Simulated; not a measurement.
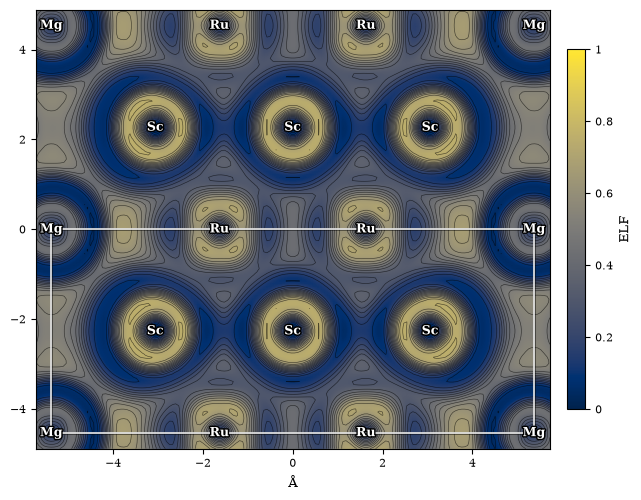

MgSc3Ru2. Electron localisation function on the (110) plane of the conventional cell.

Space group P4/mmm; a structure from a database of computed crystals, not necessarily the ambient phase; started from the database_123 prototype, which need not be the ambient phase; computed without spin polarisation.

Computed with DFT PBEsol, scalar-relativistic, plane waves, PAW.

In a PAW calculation such maps are meaningful between the atoms, not at the nuclei.

### Read the bonding off the picture.

- Atoms in the plane: Mg, Sc and Ru.
- Sc–Ru (2.68 Å): the ELF is about 0.25 at the midpoint (no shared electron pair shows on this line).
- Sc–Sc (3.06 Å): the ELF is about 0.15 at the midpoint: no localised pair shows between them.
- Mg–Sc (3.24 Å): the ELF is about 0.30 at the midpoint.
- Sc–Ru (2.79 Å): the ELF is about 0.25 at the midpoint; no shared electron pair shows on this line.
- The features right at Sc and Ru lie inside the PAW spheres, where the map follows smoothed inner orbitals and isn't to be read closely.

### Does the calculation give a band gap?

It is gapless in this calculation (a metal or semimetal).

Run time: the PBEsol cell relaxation behind this (6 atoms in its input) needed 2.6 min of wall time on one thread of Arm Neoverse V2, with a peak memory of 0.58 GiB. Launch command: `dft run input.yaml --threads 1 --pin off --max-ram 2560MiB --backend cpu --events-out ev --progress --plain --runs-dir out`. The host was shared, and the program was a development build.
